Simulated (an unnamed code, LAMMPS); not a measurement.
# Amorphous SiO1.8 (101 atoms): cheaper and dearer calculations compared

Aim: see how far forces, energy, pressure and gap of amorphous SiO1.8 (101 atoms) move when the settings change, and what each change costs. A setting counts as converged where the r.m.s. difference of forces stays under 1 % of the r.m.s. force.

Main program and level: unnamed code; Kohn-Sham DFT, PBE, PAW (set soft_2), plane waves.

### Step 1. Starting point

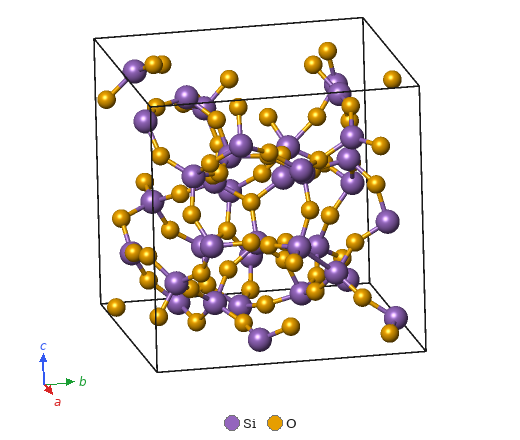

The starting structure, seen slightly off an axis (silicon purple, oxygen orange). Bonds to atoms that aren't drawn are left out.

The cell holds 101 atoms: 36 Si and 65 O. Cell: a = 11.593 Å, b = 11.593 Å, c = 11.593 Å, α = 90.0°, β = 90.0°, γ = 90.0°. 101 atoms (36 Si, 65 O) placed at random at 2.19 g/cm³, melted at 5000 K for 10 ps at fixed volume with the Tersoff Si-O potential (Munetoh et al., Comput. Mater. Sci. 39, 334 (2007)). Quenched from 5000 K to 300 K at 20 K/ps and fixed volume, annealed at 1900 K for 50 ps, held 5 ps, then minimised at fixed cell.

Before any run, some limits are plain. The quench rate of 20 K/ps is many orders above laboratory rates, so the cell is likely richer in defects and strain than a real sample. The network of bonds at the start is that of the classical potential that made the cell, and needn't be the one that DFT or experiment would give. Only the Γ point is sampled, in a cell whose shortest periodic width is 12 Å.

### Step 2. How the cell was made

A classical potential supplies the starting structure, since it reaches far longer times than DFT.

This step: classical MD, Tersoff Si-O potential (Munetoh et al., Comput. Mater. Sci. 39, 334 (2007)) (LAMMPS 22 Jul 2025 - Update 4).

Input file in.lmp:

```
# melt-quench of Si36O65
units metal
atom_style atomic
boundary p p p
region box block 0 11.5928 0 11.5928 0 11.5928
create_box 2 box
mass 1 28.0850   # Si
mass 2 15.9990   # O
create_atoms 1 random 36 52745 NULL overlap 1.79 maxtry 2000
create_atoms 2 random 65 52752 NULL overlap 1.79 maxtry 2000
pair_style tersoff
pair_coeff * * SiO.tersoff Si O
neigh_modify delay 0 every 1 check yes
thermo_style custom step time temp pe press density
thermo_modify norm yes
timestep 0.001
thermo 100
min_style cg
minimize 1e-4 1e-4 200 2000
reset_timestep 0
velocity all create 5000 52746 mom yes dist gaussian
fix lim all nve/limit 0.05
fix lan all langevin 5000 5000 0.1 52747 zero yes
thermo 500
run 1000 post no
unfix lim
unfix lan
thermo 1666
fix md all nvt temp 5000 5000 0.1
run 10000 post no
unfix md
thermo 23500
fix md all nvt temp 5000 300 0.1
run 235000 post no
# [... 13 lines left out ...]
thermo 2500
fix md all nvt temp 300 300 0.1
run 5000 post no
unfix md
thermo 100
min_style cg
minimize 0 1e-3 2000 20000
write_dump all custom glass.dump id type xs ys zs modify sort id
```

Started as:

```bash
$ lmp -in in.lmp -log none -nocite
```

Numbers of over 12 decimals in the logs are rounded to 6 here.

The log of the run:

```text
LAMMPS (22 Jul 2025 - Update 4)
Created orthogonal box = (0 0 0) to (11.5928 11.5928 11.5928)
Created 36 atoms
Created 65 atoms
   Step          Time           Temp          PotEng         Press         Density
         0   0              0             -1.7425607     -287461.6       2.1859923
        64   0.064          0             -4.2122106      11026.877      2.1859923
Minimization stats:
  Stopping criterion = energy tolerance
  Energy initial, next-to-last, final =
      -1.7425607212192  -4.21217438708586  -4.21221060971945
  Force two-norm initial, final = 91.654827 11.132146
  Iterations, force evaluations = 64 127
   Step          Time           Temp          PotEng         Press         Density
         0   0              5000          -4.2122106      55335.547      2.1859923
       500   0.5            4638.7796     -5.2200094     -7343.9055      2.1859923
[... 42 lines left out ...]
   Step          Time           Temp          PotEng         Press         Density
[... 4 lines left out ...]
   Step          Time           Temp          PotEng         Press         Density
[... 4 lines left out ...]
   Step          Time           Temp          PotEng         Press         Density
[... 3 lines left out ...]
    316300   316.3          308.61517     -6.5185686     -43905.359      2.1859923
    316400   316.4          308.61517     -6.5186645     -44274.722      2.1859923
    316500   316.5          308.61517     -6.5187072     -44252.09       2.1859923
    316592   316.592        308.61517     -6.5187317     -44266.355      2.1859923
Minimization stats:
  Stopping criterion = linesearch alpha is zero
  Energy initial, next-to-last, final =
     -6.47648376780156   -6.5187317255983   -6.5187317255983
  Force two-norm initial, final = 16.430224 0.018896103
  Iterations, force evaluations = 592 2548
```

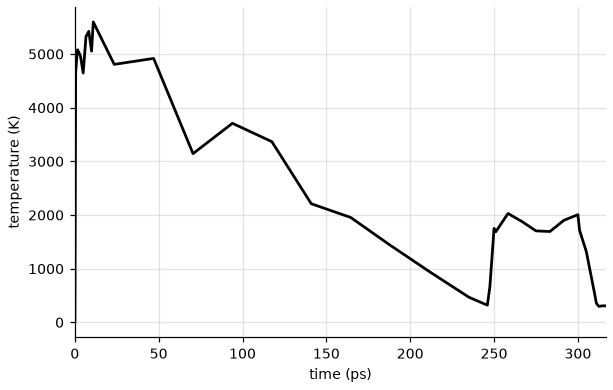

Temperature against time.

### Step 3. Plane-wave single point

The first run fixes the reference, at a cutoff of 420 eV.

Input file input.yaml:

```yaml
crystal:
  lattice:
    - [11.5928, 0.0, 0.0]
    - [0.0, 11.5928, 0.0]
    - [0.0, 0.0, 11.5928]
  atoms:
    - { symbol: Si, position: [0.9481, 0.22546, 0.44427] }
    - { symbol: Si, position: [0.58813, 0.30476, 0.13126] }
    - { symbol: Si, position: [0.44659, 0.65622, 0.10294] }
    - { symbol: Si, position: [0.21702, 0.76543, 0.21107] }
    - { symbol: Si, position: [0.33739, 0.21989, 0.07371] }
    - { symbol: Si, position: [0.18027, 0.34842, 0.23494] }
    - { symbol: Si, position: [0.49413, 0.23812, 0.88752] }
    - { symbol: Si, position: [0.98622, 0.33541, 0.82434] }
    - { symbol: Si, position: [0.48883, 0.83481, 0.60662] }
    - { symbol: Si, position: [0.8015, 0.9315, 0.07973] }
    - { symbol: Si, position: [0.05518, 0.55095, 0.1504] }
    - { symbol: Si, position: [0.55302, 0.79354, 0.87075] }
    - { symbol: Si, position: [0.76381, 0.1275, 0.26478] }
    - { symbol: Si, position: [0.81329, 0.19147, 0.67505] }
    - { symbol: Si, position: [0.26069, 0.89284, 0.45241] }
    - { symbol: Si, position: [0.13474, 0.68328, 0.57127] }
    - { symbol: Si, position: [0.21071, 0.15848, 0.42668] }
    - { symbol: Si, position: [0.67483, 0.7403, 0.23302] }
    - { symbol: Si, position: [0.06811, 0.90448, 0.03691] }
    - { symbol: Si, position: [0.90897, 0.57274, 0.69302] }
    - { symbol: Si, position: [0.14256, 0.11918, 0.90342] }
    - { symbol: Si, position: [0.80221, 0.78611, 0.77263] }
    - { symbol: Si, position: [0.3722, 0.04438, 0.28329] }
    - { symbol: Si, position: [0.40515, 0.60746, 0.53211] }
    - { symbol: Si, position: [0.60305, 0.95052, 0.39006] }
    - { symbol: Si, position: [0.06366, 0.88079, 0.7728] }
    - { symbol: Si, position: [0.75022, 0.59009, 0.36031] }
    - { symbol: Si, position: [0.27337, 0.4616, 0.02417] }
    - { symbol: Si, position: [0.68062, 0.04535, 0.85982] }
    - { symbol: Si, position: [0.38581, 0.35639, 0.53191] }
    - { symbol: Si, position: [0.60852, 0.36903, 0.68388] }
    - { symbol: Si, position: [0.00981, 0.48868, 0.38882] }
    - { symbol: Si, position: [0.5016, 0.48453, 0.32168] }
    - { symbol: Si, position: [0.83761, 0.41721, 0.04814] }
    - { symbol: Si, position: [0.66005, 0.63158, 0.61471] }
    - { symbol: Si, position: [0.26724, 0.34836, 0.77885] }
    - { symbol: O, position: [0.49261, 0.84146, 0.75044] }
    - { symbol: O, position: [0.12403, 0.33464, 0.77074] }
    - { symbol: O, position: [0.08441, 0.4587, 0.26119] }
    - { symbol: O, position: [0.10812, 0.67161, 0.20749] }
    - { symbol: O, position: [0.35909, 0.87255, 0.55623] }
    - { symbol: O, position: [0.15309, 0.8705, 0.14294] }
    - { symbol: O, position: [0.2746, 0.0289, 0.39041] }
    - { symbol: O, position: [0.51019, 0.37301, 0.23191] }
    - { symbol: O, position: [0.97823, 0.3655, 0.45487] }
    - { symbol: O, position: [0.06413, 0.2374, 0.90003] }
    - { symbol: O, position: [0.60934, 0.82616, 0.32362] }
    - { symbol: O, position: [0.92001, 0.51718, 0.11095] }
    - { symbol: O, position: [0.51997, 0.69073, 0.58306] }
    - { symbol: O, position: [0.27149, 0.63144, 0.58109] }
    - { symbol: O, position: [0.48562, 0.71296, 0.97004] }
    - { symbol: O, position: [0.33432, 0.11226, 0.16628] }
    - { symbol: O, position: [0.28026, 0.44095, 0.88474] }
    - { symbol: O, position: [0.91976, 0.86764, 0.76386] }
    - { symbol: O, position: [0.17913, 0.22832, 0.30676] }
    - { symbol: O, position: [0.50516, 0.02582, 0.32076] }
    - { symbol: O, position: [0.78944, 0.66315, 0.69362] }
    - { symbol: O, position: [0.69806, 0.38685, 0.07805] }
    - { symbol: O, position: [0.08966, 0.84807, 0.90898] }
    - { symbol: O, position: [0.87264, 0.19893, 0.325] }
    - { symbol: O, position: [0.64152, 0.4991, 0.34692] }
    - { symbol: O, position: [0.26908, 0.16422, 0.95767] }
    - { symbol: O, position: [0.56984, 0.3318, 0.81451] }
    - { symbol: O, position: [0.58362, 0.67967, 0.14354] }
    - { symbol: O, position: [0.92444, 0.23194, 0.74975] }
    - { symbol: O, position: [0.15096, 0.52653, 0.04996] }
    - { symbol: O, position: [0.45873, 0.59362, 0.23773] }
    - { symbol: O, position: [0.91783, 0.45361, 0.7708] }
    - { symbol: O, position: [0.31122, 0.39044, 0.64955] }
    - { symbol: O, position: [0.65296, 0.20152, 0.20914] }
    - { symbol: O, position: [0.11713, 0.01738, 0.79869] }
    - { symbol: O, position: [0.47858, 0.25726, 0.03458] }
    - { symbol: O, position: [0.73216, 0.63716, 0.49212] }
    - { symbol: O, position: [0.69371, 0.80577, 0.86111] }
    - { symbol: O, position: [0.07374, 0.1606, 0.46575] }
    - { symbol: O, position: [0.86571, 0.17076, 0.54594] }
    - { symbol: O, position: [0.36263, 0.25172, 0.82864] }
    - { symbol: O, position: [0.90906, 0.34454, 0.94887] }
    [... 17 atom lines left out ...]
    - { symbol: O, position: [0.31775, 0.24181, 0.47754] }
    - { symbol: O, position: [0.75395, 0.08324, 0.74517] }
    - { symbol: O, position: [0.26692, 0.80524, 0.33846] }
    - { symbol: O, position: [0.09188, 0.03902, 0.00725] }
    - { symbol: O, position: [0.88376, 0.54196, 0.3403] }
    - { symbol: O, position: [0.51149, 0.32537, 0.59054] }
kpoints:
  mp_grid: { grid: [1, 1, 1] }
hamiltonian:
  xc: pbe
scf:
  occupations: { method: gaussian, width: 0.025 }
output:
  forces: true
  stress: true
  populations: true
  dos:
    method: { smearing: { sigma: 0.1 } }
    de: 0.1
    projected: { site_lists: { O: [O], Si: [Si] } }
  eigenvalues: true
  write_density: true
  write_potential: true
  volumetric_format: npy
  elf: true
```

Started as:

```bash
$ dft run input.yaml --threads 4 --pin off --max-ram 8192MiB --backend cpu --events-out ev --progress --plain --runs-dir out
```

The log of the run:

```text
Engine: dft, aarch64-unknown-linux-gnu
Pseudopotentials: kind: paw
Pseudopotential: Si, paw, valence charge 4, recommended cutoff 420 eV (normal), Si.paw
Pseudopotential: O, paw, valence charge 6, recommended cutoff 420 eV (normal), O.paw
Functional definition: PBE
  parameter kappa = 0.804
  parameter beta = 0.066725
  exchange = pbe_x(kappa = kappa, mu = beta*pi^2/3)
  correlation = pbe_c(beta = beta)
Crystal: 101 atoms, lattice volume = 1557.991 Å³
Basis set: ecut = 420 eV, 30551 PW (Γ), exchange–correlation on 160×160×160 points (8 copies of the dense FFT grid, shifted against one another)
Bands: 368, of which v1, the nominal top of the filled ones, is band 267 counted from 1 (266 counted from 0)
Symmetry: 1 space group operations
Space group: P1 (ITA 1), of the structure as read, at distance tolerance 1.2e-4 Å
k-points: 1
Non-local potential: Si, projectors of the file, l = 0: 2, l = 1: 2, l = 2: 2
Non-local potential: O, projectors of the file, l = 0: 2, l = 1: 2, l = 2: 1
PAW form: soft (Blöchl's): semilocal exchange-correlation on the pseudo side does not see the compensation charge
PAW one-centre angular grid: Si, 110 points (default); XC on 64 Gauss nodes
PAW one-centre angular grid: O, 110 points (default); XC on 64 Gauss nodes
Initial density: superposition of atomic densities (neutral atoms: chi_scale 0, normalization atom), corrected by the library's trained network
Initial wavefunctions: pseudopotential atomic-orbital guess
Functional: x = pbe(κ = 0.804, μ = 0.219515), c = pbe(β = 0.066725)
SCF iter   1: F=—  HF=-59823.445248 eV  |F-HF|=—  |Δ(HF+E_count)|=         —  Δρ=9.74e-3  dr2=4.09e0  ethr=1.77e-3  ⟨swp⟩=6.0  Hψ=1772  notcnv=0  defer=53
preconditioner: auto → Resta (q_TF=auto, 2.282 Å⁻¹)  ε∞=3.1  [insulator: Δε(μ)=0.383 eV  Ē_g=14.820 eV  σ=0.025 eV  W_gap=1.00  n_scr=304 (ndim 8)  ℏωp=21.7 eV  f_vac=0.217  D(μ)=0.00/eV (n_scr^D=0)  ε∞_Penn≈3.1]
SCF iter   2: F=—  HF=-59822.981042 eV  |F-HF|=—  |Δ(HF+E_count)|=   4.64e-1  Δρ=6.94e-3  dr2=1.96e0  ethr=7.66e-4  ⟨swp⟩=2.0  Hψ=432  notcnv=0  defer=94
SCF iter   3: F=—  HF=-59822.876169 eV  |F-HF|=—  |Δ(HF+E_count)|=   1.05e-1  Δρ=3.54e-3  dr2=5.42e-1  ethr=3.68e-4  ⟨swp⟩=3.0  Hψ=353  notcnv=0  defer=94
SCF iter   4: F=—  HF=-59822.828418 eV  |F-HF|=—  |Δ(HF+E_count)|=   4.78e-2  Δρ=2.25e-3  dr2=2.09e-1  ethr=1.01e-4  ⟨swp⟩=2.0  Hψ=431  notcnv=0  defer=94
SCF iter   5: F=—  HF=-59822.817032 eV  |F-HF|=—  |Δ(HF+E_count)|=   1.14e-2  Δρ=1.30e-3  dr2=6.94e-2  ethr=3.91e-5  ⟨swp⟩=2.0  Hψ=289  notcnv=0  defer=94
SCF iter   6: F=—  HF=-59822.813819 eV  |F-HF|=—  |Δ(HF+E_count)|=   3.21e-3  Δρ=5.00e-4  dr2=7.78e-3  ethr=1.30e-5  ⟨swp⟩=2.0  Hψ=282  notcnv=0  defer=94
SCF iter   7: F=—  HF=-59822.814181 eV  |F-HF|=—  |Δ(HF+E_count)|=   3.61e-4  Δρ=2.60e-4  dr2=1.96e-3  ethr=1.46e-6  ⟨swp⟩=2.0  Hψ=282  notcnv=0  defer=94
SCF iter   8: F=—  HF=-59822.814587 eV  |F-HF|=—  |Δ(HF+E_count)|=   4.06e-4  Δρ=1.17e-4  dr2=5.37e-4  ethr=3.68e-7  ⟨swp⟩=2.0  Hψ=473  notcnv=0  defer=94
SCF iter   9: F=—  HF=-59822.814721 eV  |F-HF|=—  |Δ(HF+E_count)|=   1.34e-4  Δρ=5.20e-5  dr2=6.02e-5  ethr=1.01e-7  ⟨swp⟩=3.0  Hψ=535  notcnv=0  defer=94
SCF iter  10: F=—  HF=-59822.815455 eV  |F-HF|=—  |Δ(HF+E_count)|=   7.34e-4  Δρ=2.23e-5  dr2=1.15e-5  ethr=1.13e-8  ⟨swp⟩=2.0  Hψ=629  notcnv=0  defer=94
SCF iter  11: F=—  HF=-59822.815462 eV  |F-HF|=—  |Δ(HF+E_count)|=   6.61e-6  Δρ=1.21e-5  dr2=4.73e-6  ethr=2.15e-9  ⟨swp⟩=2.0  Hψ=535  notcnv=0  defer=94
SCF iter  12: F=—  HF=-59822.815463 eV  |F-HF|=—  |Δ(HF+E_count)|=   1.69e-6  Δρ=6.40e-6  dr2=1.15e-6  ethr=8.86e-10  ⟨swp⟩=3.0  Hψ=484  notcnv=0  defer=94
SCF iter  13: F=—  HF=-59822.815464 eV  |F-HF|=—  |Δ(HF+E_count)|=   2.98e-7  Δρ=3.93e-6  dr2=6.23e-7  ethr=2.15e-10  ⟨swp⟩=2.0  Hψ=459  notcnv=0  defer=94
SCF iter  14: F=—  HF=-59822.815464 eV  |F-HF|=—  |Δ(HF+E_count)|=   6.71e-8  Δρ=3.26e-6  dr2=5.52e-7  ethr=1.17e-10  ⟨swp⟩=2.0  Hψ=282  notcnv=0  defer=94
SCF iter  15: F=-59822.815464 eV  HF=-59822.815464 eV  |F-HF|=1.49e-8  |Δ(HF+E_count)|=   5.68e-9  Δρ=9.95e-7  dr2=2.50e-8  ethr=1.87e-11  ⟨swp⟩=18.0  Hψ=3276  notcnv=0
SCF 1 converged in 15 iterations: F = -59822.815464 eV  dr2 = 2.50e-8
  greatest PAW one-centre occupation: 0.892 electrons in one spin orbital (limit 2), on the O atom at site 56 (counted from 0), in its partial waves of l = 0
WARN: The input density's exchange-correlation potential varies sharply where the density is thin. Do not read a vacuum level from v_tot or v_xc, or from such a field of the output density. On a cell that repeats whose density bears no net charge and no dipole along the vacuum's axis use v_es (v_loc + v_h of the components); [...]
SCF converged after 15 iterations
Free energy (F): -59822.815464 eV
Harris-Foulkes:  -59822.815464 eV  (|F-HF|=1.49e-8)
Internal energy: -59822.815463 eV  (E = F + TS)
E sigma→0 (E₀):  -59822.815464 eV
Entropy (-TS):   -0.000000 eV (-0.000 meV/atom)
Fermi energy:    5.239326 eV
--- Per-component energies (eV) ---
  E_band       = -2933.085262
  E_kinetic    = 13136.503780
  E_local      = -41216.147893  (includes V_loc(G=0)·N_el)
  E_nonlocal   = 3969.117419
  E_hartree    = 15738.378616
  E_xc         = -6805.310673
  E_vxc        = -7835.659401  (∫ρ·V_xc dr)
  E_paw        = -28777.354486  (= ΣΔE_a)
  E_vpaw       = -2463.821716  (= ΣTr[D̂ρ^β])
  E_aug_tail   = 0.164031  (compensation charges beyond the density's cutoff)
  E_ewald      = -15868.166258
  E_smearing   = -0.000000  (= −TS)
  E_closure    = 0.000000  (closes the sum)
  Σ components = -59822.815464   (vs F -59822.815464, Δ=0.00e0)
--- Forces (eV/Å), atoms counted from 1 ---
  atom   1  Si    -0.45532648    -0.67938469     0.76047349
  atom   2  Si     2.93127339     1.38337236     2.99721098
  atom   3  Si     0.45697825     0.12674190     1.17319662
  atom   4  Si     1.11892530     0.50942923    -0.84819297
  atom   5  Si    -2.50959079    -3.15235277    -2.13727764
  atom   6  Si     1.42452351    -0.59684081     3.29100772
  atom   7  Si    -0.84649200     0.34734509    -3.52542826
  atom   8  Si     1.12548955    -2.46974015     0.08890679
  atom   9  Si    -0.86602287     1.73698407     0.02841674
  atom  10  Si     1.81773977    -1.07472305     1.39349657
  atom  11  Si     0.07177172     2.02336602    -0.93956958
  atom  12  Si    -2.10451226     0.98621026     2.47703120
  atom  13  Si    -0.36727873    -0.59478075    -0.31202489
  atom  14  Si     2.35164065     1.77401936     0.32155255
[...]
atom 100  O      0.21826557    -0.41622627     0.73415615
  atom 101  O      0.32839454    -0.32093510    -0.49263644
  max |Σ_I F_I| component: 2.07e-5 eV/Å
--- Stress (GPa, compression-positive) ---
       -1.226318      -0.988136      -2.650169
       -0.988137       1.090679       0.049597
       -2.650168       0.049595       2.486219
  P = ⅓ Tr σ = 0.7835 GPa (7.835 kbar)
--- Band table (eV) ---
  k-point 0: bands = ["-20.1775", "-19.9368", "-19.7899", "-19.4303", [... 352 levels ...], "11.4549", "11.5043", "11.5523", "11.5704", "11.6131", "11.6434", "11.7017", "11.7406", "11.7756", "11.7895", "11.8636", "11.9247"]
--- Löwdin populations: 101 sites ---
  site symbol       q [e]
     0     Si      2.2330
     1     Si      2.4541
     2     Si      2.2621
[...]
100      O      6.7919
  spilling = 0.014396 (of n_electrons = 534.000000)
```

Wall time 30 s (4 threads of Arm Neoverse V1, shared host); peak memory 1.8 GiB.

Reading the cycles: dr2 is the Hartree energy of the density residual (eV), the measure of convergence; HF is the Harris–Foulkes estimate of the energy, which meets the free energy F at convergence.

The program notes that the exchange-correlation potential is rough where the density is thin.

The run gave:

```yaml
free_energy: -59822.8155 eV
free_energy_per_atom: -592.3051 eV/atom
scf_cycles: 15
pressure: 0.7835 GPa
r_m_s_force_component: 1.612 eV/Å
longest_force: 7.037 eV/Å
fermi_energy: 5.239 eV
spacing_of_highest_filled_and_lowest_empty_level: 0.1659 eV
spilling_of_the_projection: 0.0144
```

The r.m.s. force component of 1.6 eV/Å and the pressure of 0.78 GPa set the scale for the differences below.

(Continued in part 2 of 3.)

[Logs are printed without paths, hosts, clocks, repeated set-up lines and the standing remarks that a program may print on its own settings, such as how far it seeks lower states.]

[Hosts, paths, dates, database ids (printed as entryN), source tags and the programs' standing remarks are cut or masked in the printed files.]
